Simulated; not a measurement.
Run report: MgO, single-point calculation

System: MgO (I4/mmm, 2 atoms in the cell).
Method: DFT, PBE, plane waves, PAW, no spin polarisation.

The structure derives from an entry of the Crystallography Open Database. Some settings of this run were made unusual or wrong on purpose. Figures and captions count atoms from 1; the log counts them from 0 in places.

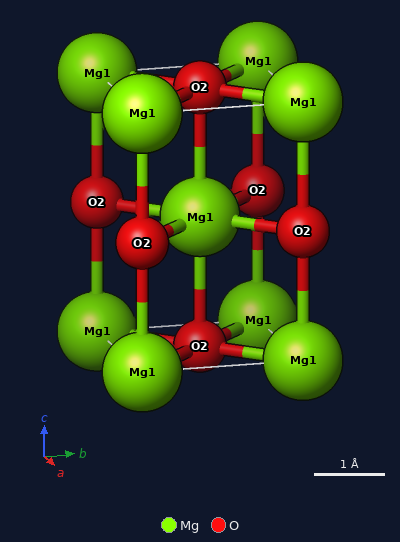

Fig. 1: The input geometry (ball-and-stick view of the cell 2 times as large as that of the calculation, set on its symmetry axes, seen slightly off an axis; atoms are numbered from 1 in the order of the input). Near neighbours in the crystal (not all of them lie inside the picture): Mg has 6 O at 1.70 to 1.92 Å; O has 6 Mg at 1.70 to 1.92 Å.

### What the run reported

- outcome: converged
- space group (tolerance 0.01 Å): I4/mmm (139)
- electrons treated: 16
- free energy: −2489.6182 eV
- Fermi energy: 21.061 eV
- gap on the k-point mesh: 8.66 eV
- pressure: 268.08 GPa
- largest force (length of the vector): under 0.001 eV/Å
- hardware: 1 thread of Arm Neoverse N1, 24 GiB of memory available, shared host
- wall time: 1.8 s
- peak memory: 0.25 GiB

### What went wrong

This input holds a deliberate fault: a lattice far too small (`crystal.lattice`). The atoms are squeezed together and the pressure is enormous. The program still converged, but the numbers can't be taken as results for the intended system.

### The input
```yaml
crystal:
  lattice:
    - [0.0, 1.92478015, 1.70153832]
    - [1.70153832, 0.0, 1.70153832]
    - [1.70153832, 1.92478015, 0.0]
  atoms:
    - { symbol: Mg, position: [0.0, 0.0, 0.0] }
    - { symbol: O, position: [0.5, 0.5, 0.5] }
basis:
  ecutwfc: 420
kpoints:
  mp_grid: { grid: [10, 10, 10] }
hamiltonian:
  xc: pbe
scf:
  occupations: { method: gaussian, width: 0.05 }
  max_iter: 60
output:
  forces: true
  eigenvalues: true
  stress: true
```

Run as:
```bash
dft run input.yaml --threads 1 --pin off --max-ram 2560MiB --backend cpu --events-out ev --progress --plain --runs-dir out
```

### What the program printed
```
Engine: dft, aarch64-unknown-linux-gnu
Pseudopotentials: kind: paw
Pseudopotential: Mg, paw, valence charge 10, recommended cutoff 420 eV (normal), Mg.paw
Pseudopotential: O, paw, valence charge 6, recommended cutoff 420 eV (normal), O.paw
Functional definition: PBE
  parameter kappa = 0.804
  parameter beta = 0.06672455060314922
  exchange = pbe_x(kappa = kappa, mu = beta*pi^2/3)
  correlation = pbe_c(beta = beta)
Crystal: 2 atoms, lattice volume = 11.145 Å³
Basis set: ecut = 420 eV, 207 PW (Γ), exchange–correlation on 36×36×36 points (8 copies of the dense FFT grid, shifted against one another)
Bands: 12, of which v1, the nominal top of the filled ones, is band 8 counted from 1 (7 counted from 0)
Symmetry: 16 space group operations
Space group: I4/mmm (ITA 139), of the structure as read, at distance tolerance 2.2e-5 Å
k-points: 102 of 1000
Non-local potential: Mg, projectors of the file, l = 0: 3, l = 1: 2, l = 2: 1
Non-local potential: O, projectors of the file, l = 0: 2, l = 1: 2, l = 2: 1
PAW form: soft (Blöchl's): semilocal exchange-correlation on the pseudo side does not see the compensation charge
PAW one-centre angular grid: Mg, 110 points (default); XC on 64 Gauss nodes
PAW one-centre angular grid: O, 110 points (default); XC on 64 Gauss nodes
Initial density: superposition of atomic densities (neutral atoms: chi_scale 0, normalization atom), corrected by the library's trained network
Initial wavefunctions: pseudopotential atomic-orbital guess
Functional: x = pbe(κ = 0.804, μ = 0.2195149727645171), c = pbe(β = 0.06672455060314922)
SCF iter   1: F=—  HF=-2489.634599 eV  |F-HF|=—  |Δ(HF+E_count)|=         —  Δρ=2.33e-2  dr2=4.44e-2  ethr=1.77e-3  ⟨swp⟩=5.2  Hψ=7079  notcnv=0
preconditioner: auto → none  [insulator: Δε(μ)=8.376 eV  Ē_g=38.676 eV  σ=0.050 eV  W_gap=1.00  n_scr=0 (ndim 8)  ℏωp=41.6 eV  f_vac=0.000  D(μ)=0.00/eV (n_scr^D=0)  ε∞_Penn≈2.2]
SCF iter   2: F=—  HF=-2489.618652 eV  |F-HF|=—  |Δ(HF+E_count)|=   1.59e-2  Δρ=6.66e-3  dr2=2.46e-3  ethr=2.77e-4  ⟨swp⟩=2.5  Hψ=2718  notcnv=0
SCF iter   3: F=—  HF=-2489.618159 eV  |F-HF|=—  |Δ(HF+E_count)|=   4.93e-4  Δρ=2.31e-3  dr2=3.65e-4  ethr=1.54e-5  ⟨swp⟩=2.0  Hψ=1711  notcnv=0
SCF iter   4: F=—  HF=-2489.618197 eV  |F-HF|=—  |Δ(HF+E_count)|=   3.79e-5  Δρ=1.68e-4  dr2=1.32e-6  ethr=2.28e-6  ⟨swp⟩=2.6  Hψ=1979  notcnv=0
SCF iter   5: F=—  HF=-2489.618241 eV  |F-HF|=—  |Δ(HF+E_count)|=   4.32e-5  Δρ=2.01e-5  dr2=1.33e-8  ethr=8.23e-9  ⟨swp⟩=2.0  Hψ=2040  notcnv=0
SCF iter   6: F=-2489.618241 eV  HF=-2489.618241 eV  |F-HF|=9.44e-10  |Δ(HF+E_count)|=   3.02e-8  Δρ=4.13e-6  dr2=5.03e-10  ethr=8.28e-11  ⟨swp⟩=2.3  Hψ=4452  notcnv=0
SCF 1 converged in 6 iterations: F = -2489.618241 eV  dr2 = 5.03e-10
  greatest PAW one-centre occupation: 1.002 electrons in one spin orbital (limit 2), on the Mg atom at site 0 (counted from 0), in its partial waves of l = 1
SCF converged after 6 iterations
Free energy (F): -2489.618241 eV
Harris-Foulkes:  -2489.618241 eV  (|F-HF|=9.44e-10)
Internal energy: -2489.618241 eV  (E = F + TS)
E sigma→0 (E₀):  -2489.618241 eV
Fermi energy:    21.061240 eV
--- Per-component energies (eV) ---
  E_band       = -159.017655
  E_kinetic    = 277.388566
  E_local      = -1274.172187  (includes V_loc(G=0)·N_el)
  E_nonlocal   = 145.395779
  E_hartree    = 445.126340
  E_xc         = -111.314524
  E_vxc        = -143.130975  (∫ρ·V_xc dr)
  E_paw        = -447.691431  (= ΣΔE_a)
  E_vpaw       = -54.754728  (= ΣTr[D̂ρ^β])
  E_aug_tail   = 0.002648  (compensation charges beyond the density's cutoff)
  E_ewald      = -1524.353432
  E_smearing   = -0.000000  (= −TS)
  E_closure    = 0.000000  (closes the sum)
  Σ components = -2489.618241   (vs F -2489.618241, Δ=0.00e0)
--- Forces (eV/Å), atoms counted from 1 ---
  atom   1  Mg    -0.00000000     0.00000000    -0.00000000
  atom   2  O      0.00000000     0.00000000    -0.00000000
  max |Σ_I F_I| component: 1.18e-29 eV/Å
--- Stress (GPa, compression-positive) ---
      331.968022       0.000000       0.000000
        0.000000     140.301582       0.000000
        0.000000       0.000000     331.968022
  P = ⅓ Tr σ = 268.0792 GPa (2680.792 kbar)
--- Band table (eV; the first three rows and the last of 102) ---
  k-point 0: bands = ["-54.5758", "-21.0939", "-21.0885", "-21.0885", "-4.0746", "16.4588", "16.7315", "16.7315", "27.3899", "34.1177", "36.0683", "36.0683"]
  k-point 1: bands = ["-54.5663", "-21.1586", "-21.1010", "-21.0870", "-3.8140", "15.8108", "16.3629", "16.5918", "27.9480", "33.7608", "35.3097", "36.5078"]
  k-point 2: bands = ["-54.5413", "-21.3349", "-21.1221", "-21.0829", "-3.0882", "13.9216", "15.8353", "16.2405", "28.7685", "32.7149", "36.1969", "37.7174"]
  k-point 101: bands = ["-54.4805", "-21.5534", "-21.2093", "-21.2093", "-1.1533", "9.4903", "15.1906", "15.1906", "26.9886", "34.5042", "35.1130", "45.7189"]
```
